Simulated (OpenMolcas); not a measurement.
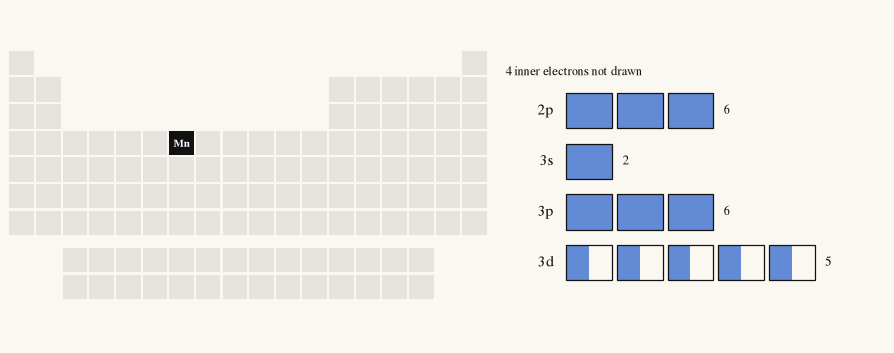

Left, the place of manganese in the periodic table; right, the outer shells of the leading configuration of the lowest level: a box for each of the 2l + 1 orbitals, shaded by the share of the shell that is filled, with the electron count at the right.

**Run report: Mn²⁺, multiconfigurational calculation (part 1 of 2)**

System: Mn²⁺, among 3 point charges of −3 e at 1.85 Å, trigonal planar (D3h), whose field is part of the energies.
Method: state-averaged CASSCF, active space 5 electrons in the shell 3d, basis ANO-RCC-VDZP, DKH2 scalar Hamiltonian, spin-orbit coupling by RASSI with atomic mean-field integrals (OpenMolcas).

### Key numbers

- outcome: converged
- energy of the lowest spin-free term: −1161.77200 hartree
- energy of the lowest spin-orbit level: −1161.77207 hartree
- largest spread among components of a term: 0.0 cm⁻¹
- hardware: 1 thread of Arm Neoverse V2, 24 GiB of memory available, shared host
- wall time: 22 s

### Notes

Without dynamic correlation the splittings between terms come out too large, often by 20 to 50 %. Limits: point charges lack covalency, field too small at true ligand charges; small active space favours high spin, ground spin may be wrong.

### Input
```
&GATEWAY
Coord
1

Mn 0.0 0.0 0.0
Basis=ANO-RCC-VDZP
Group=NoSym
NoMove
AngMom=0.0 0.0 0.0
AMFI
XField
3 Angstrom 0
1.850000 0.000000 0.000000 -3.000000
-0.925000 1.602147 0.000000 -3.000000
-0.925000 -1.602147 0.000000 -3.000000
&SEWARD
&RASSCF
FileOrb=start.orb
Symmetry=1
Spin=6
nActEl=5 0 0
Inactive=9
Ras2=5
CIRoot=1 1 1
SDav=1
CIMx=300
Iter=120 100
PrWF=0.3
OrbListing=Nothing
MaxOrb=0
SupSym
1
10 10 11 12 13 14 23 24 25 26 27
>>> COPY $Project.JobIph JOB001
&RASSCF
FileOrb=start.orb
Symmetry=1
Spin=4
nActEl=5 0 0
Inactive=9
Ras2=5
CIRoot=24 24 1
SDav=24
CIMx=300
Iter=120 100
PrWF=0.3
OrbListing=Nothing
MaxOrb=0
SupSym
1
10 10 11 12 13 14 23 24 25 26 27
>>> COPY $Project.JobIph JOB002
&RASSCF
FileOrb=start.orb
Symmetry=1
Spin=2
nActEl=5 0 0
Inactive=9
Ras2=5
CIRoot=75 75 1
SDav=75
CIMx=300
Iter=120 100
PrWF=0.3
OrbListing=Nothing
MaxOrb=0
SupSym
1
10 10 11 12 13 14 23 24 25 26 27
>>> COPY $Project.JobIph JOB003
&RASSI
NrOfJobIphs=3 1 24 75
1
1 2 3 4 5 6 7 8 9 10 11 12 13 14 15 16 17 18 19 20 21 22 23 24
1 2 3 4 5 6 7 8 9 10 11 12 13 14 15 16 17 18 19 20 21 22 23 24 25 26 27
28 29 30 31 32 33 34 35 36 37 38 39 40 41 42 43 44 45 46 47 48 49 50 51
52 53 54 55 56 57 58 59 60 61 62 63 64 65 66 67 68 69 70 71 72 73 74 75
IphNames
JOB001
JOB002
JOB003
EJob
SpinOrbit
DIPRint=1.0
SOCoupling=1000.0
Subsets=2
Property=9
'ANGMOM' 1 'ANGMOM' 2 'ANGMOM' 3 'MLTPL  1' 1 'MLTPL  1' 2 'MLTPL  1' 3
'AMFI' 1 'AMFI' 2 'AMFI' 3
SOProperty=3
'ANGMOM' 1 'ANGMOM' 2 'ANGMOM' 3
```

The file start.orb holds starting orbitals from an earlier step. A driver script formed the levels outside the program, from RASSI's spin-orbit matrix and the active-space energies, averaged over the components of each term or state.

Launched with:
```bash
OMP_NUM_THREADS=1 MOLCAS_MEM=1689 MOLCAS_PROJECT=a pymolcas a.inp > a.log  # once for each step of the input, in one work folder
```

### The program's output (extracts)
```
--- SEWARD ---
Basis set label: MN.ANO-RCC...5S4P2D1F.

      Electronic valence basis set:
      ------------------
      Associated Effective Charge  25.000000 au
      Associated Actual Charge     25.000000 au
      Nuclear Model: Point charge

      Shell  nPrim  nBasis  Cartesian Spherical Contaminant
         s      21       5        X
         p      15       4        X
         d      10       2                 X
         f       6       1                 X
                  Relativistic Douglas-Kroll-Hess integrals:
                    - DKH order of Hamiltonian: 2
                    - DKH order of Properties : 0
                  Atomic mean-field integrals
--- RASSCF ---
Wave function specifications:
      -----------------------------

      Number of closed shell electrons          18
      Number of electrons in active shells       5
      Max number of holes in RAS1 space          0
      Max nr of electrons in RAS3 space          0
      Number of inactive orbitals                9
      Number of active orbitals                  5
      Number of secondary orbitals              20
      Spin quantum number                      2.5
      State symmetry                             1
Orbital specifications:
      -----------------------

      Symmetry species                           1
                                                 a
      Frozen orbitals                            0
      Inactive orbitals                          9
      Active orbitals                            5
      RAS1 orbitals                              0
      RAS2 orbitals                              5
      RAS3 orbitals                              0
      Secondary orbitals                        20
      Deleted orbitals                           0
      Number of basis functions                 34
      Number of CSFs                             1
      Number of root(s) required                 1
      Iter CI   SX   CI       RASSCF       Energy    max ROT     max BLB   max BLB  Level Ln srch  Step   QN
          iter iter root      energy       change     param      element    value   shift minimum  type update
 Nr of preliminary CI iterations:   1
      Total energies have been shifted. Add                -1000.00 au
        1   1    6    1  -161.73953476    0.00E+00  -1.08E-01*  14  27 1  1.42E-01*  0.00   0.00    SX    NO
        2   1    6    1  -161.76144566   -2.19E-02* -6.18E-02    9  22 1  1.25E-01*  0.00   0.00    SX    NO
        3   1    6    1  -161.76376838   -2.32E-03*  4.64E-02    7  20 1 -9.42E-02*  0.00   0.00    SX    NO
        4   1    6    1  -161.76619745   -2.43E-03*  4.15E-02    9  22 1  8.23E-02*  0.00   0.00    SX    NO
        5   1    6    1  -161.76721468   -1.02E-03* -1.82E-02    7  20 1 -7.17E-02*  0.00   0.53    LS   YES
        6   1    5    1  -161.77196675   -4.75E-03* -1.89E-03    7  20 1 -4.22E-03*  0.00   1.08    QN   YES
        7   1    5    1  -161.77199696   -3.02E-05*  4.49E-05    9  22 1  4.11E-04*  0.00   0.97    QN   YES
        8   1    3    1  -161.77199702   -6.04E-08* -1.59E-05    9  22 1  4.93E-05   0.00   1.11    QN   YES
        9   1    3    1  -161.77199702   -1.19E-09   1.90E-06   12  25 1  2.20E-06   0.00   1.05    QN   YES
      Convergence after  9 iterations
       10   1    3    1  -161.77199702   -7.05E-12   1.90E-06    7  20 1 -2.80E-07   0.00   1.05    QN   YES
      Natural orbitals and occupation numbers for root  1
      sym 1:   1.000000   1.000000   1.000000   1.000000   1.000000
::    RASSCF root number  1 Total energy:  -1161.77199702
--- RASSCF ---
Wave function specifications:
      -----------------------------

      Number of closed shell electrons          18
      Number of electrons in active shells       5
      Max number of holes in RAS1 space          0
      Max nr of electrons in RAS3 space          0
      Number of inactive orbitals                9
      Number of active orbitals                  5
      Number of secondary orbitals              20
      Spin quantum number                      1.5
      State symmetry                             1
Orbital specifications:
      -----------------------

      Symmetry species                           1
                                                 a
      Frozen orbitals                            0
      Inactive orbitals                          9
      Active orbitals                            5
      RAS1 orbitals                              0
      RAS2 orbitals                              5
      RAS3 orbitals                              0
      Secondary orbitals                        20
      Deleted orbitals                           0
      Number of basis functions                 34
      Number of CSFs                            24
      Number of root(s) required                24
      Iter CI   SX   CI       RASSCF       Energy    max ROT     max BLB   max BLB  Level Ln srch  Step   QN
          iter iter root      energy       change     param      element    value   shift minimum  type update
 Nr of preliminary CI iterations:   1
      Total energies have been shifted. Add                -1000.00 au
        1   1    3    0  -161.58834057    0.00E+00  -2.11E-02   14  27 1 -2.43E-02*  0.00   0.00    SX    NO
        2   1    6    0  -161.58915032   -8.10E-04* -1.45E-02    7  22 1 -3.32E-02*  0.00   0.00    SX    NO
        3   1    6    0  -161.58932020   -1.70E-04* -1.38E-02    9  20 1  2.50E-02*  0.00   0.00    SX    NO
        4   1    6    0  -161.58942290   -1.03E-04*  1.24E-02    9  20 1 -2.34E-02*  0.00   0.00    SX    NO
        5   1    6    0  -161.58952263   -9.97E-05* -5.70E-03    9  20 1  2.10E-02*  0.00   0.53    LS   YES
        6   1    5    0  -161.58992194   -3.99E-04*  1.32E-04    9  20 1  5.37E-04*  0.00   1.02    QN   YES
        7   1    3    0  -161.58992216   -2.28E-07*  1.35E-06    9  20 1  6.77E-06   0.00   1.01    QN   YES
        8   1    2    0  -161.58992216   -2.39E-11  -1.36E-07    7  19 1  6.24E-07   0.00   1.04    QN   YES
      Convergence after  8 iterations
        9   1    2    0  -161.58992216   -9.09E-13  -1.36E-07    7  19 1  7.06E-08   0.00   1.04    QN   YES
      Natural orbitals and occupation numbers for root  1
      sym 1:   0.563409   1.436591   1.000000   1.436591   0.563409
      Natural orbitals and occupation numbers for root  2
      sym 1:   0.563409   1.436591   1.000000   1.436591   0.563409
      Natural orbitals and occupation numbers for root  3
      sym 1:   0.546040   1.453960   1.004621   1.530385   0.464993
::    RASSCF root number  1 Total energy:  -1161.67720921
::    RASSCF root number  2 Total energy:  -1161.67720921
::    RASSCF root number  3 Total energy:  -1161.67370555
::    RASSCF root number  4 Total energy:  -1161.67370555
::    RASSCF root number  5 Total energy:  -1161.66974322
::    RASSCF root number  6 Total energy:  -1161.66974322
::    RASSCF root number  7 Total energy:  -1161.63105526
::    RASSCF root number  8 Total energy:  -1161.62697472
::    RASSCF root number  9 Total energy:  -1161.62697472
::    RASSCF root number 10 Total energy:  -1161.62517500
::    RASSCF root number 11 Total energy:  -1161.62517500
::    RASSCF root number 12 Total energy:  -1161.61488297
::    RASSCF root number 13 Total energy:  -1161.61488297
::    RASSCF root number 14 Total energy:  -1161.60398815
::    RASSCF root number 15 Total energy:  -1161.59238864
::    RASSCF root number 16 Total energy:  -1161.58209858
::    RASSCF root number 17 Total energy:  -1161.58209858
::    RASSCF root number 18 Total energy:  -1161.53675947
::    RASSCF root number 19 Total energy:  -1161.48117956
::    RASSCF root number 20 Total energy:  -1161.48117956
::    RASSCF root number 21 Total energy:  -1161.47874452
::    RASSCF root number 22 Total energy:  -1161.47874452
::    RASSCF root number 23 Total energy:  -1161.46725689
::    RASSCF root number 24 Total energy:  -1161.46725689
--- RASSCF ---
Wave function specifications:
      -----------------------------

      Number of closed shell electrons          18
      Number of electrons in active shells       5
      Max number of holes in RAS1 space          0
      Max nr of electrons in RAS3 space          0
      Number of inactive orbitals                9
      Number of active orbitals                  5
      Number of secondary orbitals              20
      Spin quantum number                      0.5
      State symmetry                             1
Orbital specifications:
      -----------------------

      Symmetry species                           1
                                                 a
      Frozen orbitals                            0
      Inactive orbitals                          9
      Active orbitals                            5
      RAS1 orbitals                              0
      RAS2 orbitals                              5
      RAS3 orbitals                              0
      Secondary orbitals                        20
      Deleted orbitals                           0
      Number of basis functions                 34
      Number of CSFs                            75
      Number of root(s) required                75
      Iter CI   SX   CI       RASSCF       Energy    max ROT     max BLB   max BLB  Level Ln srch  Step   QN
          iter iter root      energy       change     param      element    value   shift minimum  type update
 Nr of preliminary CI iterations:   1
      Total energies have been shifted. Add                -1000.00 au
        1   1    4    0  -161.48161773    0.00E+00   1.22E-02   12  25 1 -1.31E-02*  0.00   0.00    SX    NO
        2   1    6    0  -161.48189888   -2.81E-04*  8.82E-03    7  22 1 -1.97E-02*  0.00   0.00    SX    NO
        3   1    6    0  -161.48195198   -5.31E-05*  8.44E-03    8  21 1  1.51E-02*  0.00   0.00    SX    NO
        4   1    6    0  -161.48198681   -3.48E-05* -7.64E-03    8  21 1 -1.42E-02*  0.00   0.00    SX    NO
        5   1    6    0  -161.48201929   -3.25E-05*  3.59E-03    8  21 1  1.29E-02*  0.00   0.52    LS   YES
        6   1    4    0  -161.48217352   -1.54E-04* -5.36E-05    9  20 1  1.90E-04*  0.00   1.02    QN   YES
        7   1    3    0  -161.48217355   -3.48E-08* -8.39E-07    7  19 1  4.03E-06   0.00   1.01    QN   YES
        8   1    2    0  -161.48217355   -1.14E-11   1.82E-07    7  19 1  8.03E-07   0.00   2.50    QN   YES
      Convergence after  8 iterations
        9   1    2    0  -161.48217355   -3.18E-12   1.82E-07    7  22 1  5.28E-08   0.00   2.50    QN   YES
      Natural orbitals and occupation numbers for root  1
      sym 1:   0.290032   0.290032   1.012361   1.703788   1.703788
      Natural orbitals and occupation numbers for root  2
      sym 1:   0.094329   1.016256   0.224215   1.832600   1.832600
      Natural orbitals and occupation numbers for root  3
      sym 1:   1.016256   0.094329   0.224215   1.832600   1.832600
::    RASSCF root number  1 Total energy:  -1161.61622672
::    RASSCF root number  2 Total energy:  -1161.61213735
::    RASSCF root number  3 Total energy:  -1161.61213735
::    RASSCF root number  4 Total energy:  -1161.60992416
::    RASSCF root number  5 Total energy:  -1161.60992416
::    RASSCF root number  6 Total energy:  -1161.60616720
::    RASSCF root number  7 Total energy:  -1161.60616720
::    RASSCF root number  8 Total energy:  -1161.59994631
::    RASSCF root number  9 Total energy:  -1161.59994631
::    RASSCF root number 10 Total energy:  -1161.59862984
::    RASSCF root number 11 Total energy:  -1161.59862984
::    RASSCF root number 12 Total energy:  -1161.59149766
::    RASSCF root number 13 Total energy:  -1161.59149766
::    RASSCF root number 14 Total energy:  -1161.58302174
::    RASSCF root number 15 Total energy:  -1161.58268664
::    RASSCF root number 16 Total energy:  -1161.58268664
::    RASSCF root number 17 Total energy:  -1161.57964163
::    RASSCF root number 18 Total energy:  -1161.57239296
::    RASSCF root number 19 Total energy:  -1161.57239296
::    RASSCF root number 20 Total energy:  -1161.56936266
::    RASSCF root number 21 Total energy:  -1161.56936266
::    RASSCF root number 22 Total energy:  -1161.56858718
::    RASSCF root number 23 Total energy:  -1161.56858718
::    RASSCF root number 24 Total energy:  -1161.56134251
::    RASSCF root number 25 Total energy:  -1161.56134251
::    RASSCF root number 26 Total energy:  -1161.55388781
::    RASSCF root number 27 Total energy:  -1161.55388781
::    RASSCF root number 28 Total energy:  -1161.54487603
::    RASSCF root number 29 Total energy:  -1161.53974373
::    RASSCF root number 30 Total energy:  -1161.53974373
```

(Continued in part 2.)
